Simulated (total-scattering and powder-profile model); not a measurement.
# Ripples and resolution in the pair distribution function of Fe₂Si

Fe₂Si in the tetragonal space group I4/mmm, with a = 2.695 Å and c = 8.905 Å (computed by DFT). G(r) was computed from the structure for neutrons, with the data cut at Q = 8 and 25 Å⁻¹.

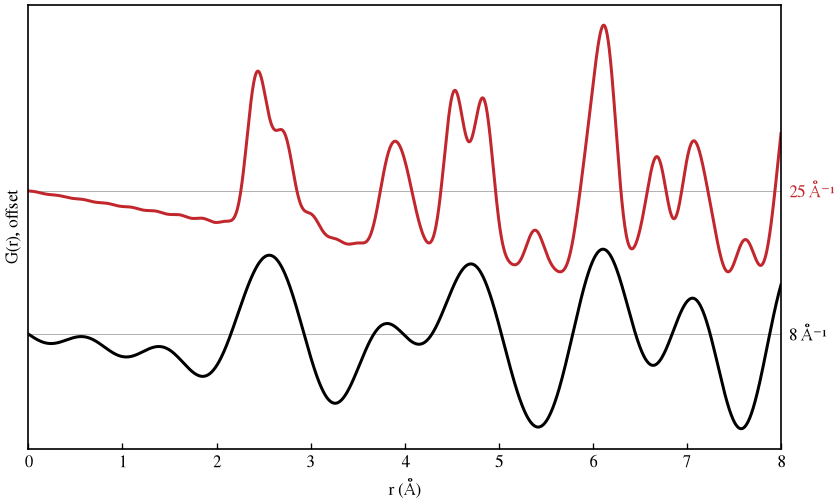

Two distances can be told apart only if they differ by about π/Q_max, which is 0.39 Å at 8 Å⁻¹ and 0.13 Å at 25 Å⁻¹. Fe–Si at 2.38 Å and Fe–Fe at 2.69 Å, two peaks with the longest range of data, run together with the shortest. Thermal motion sets another limit: the pairs at the first distance alone give a peak about 0.21 Å wide, however far the data go. The cut also leaves ripples around every peak, with a period of about 2π/Q_max, 0.79 Å in the lowest curve. They are no distances, though they look like small peaks. Whether Fe₂Si takes this structure at room conditions isn't tested here.
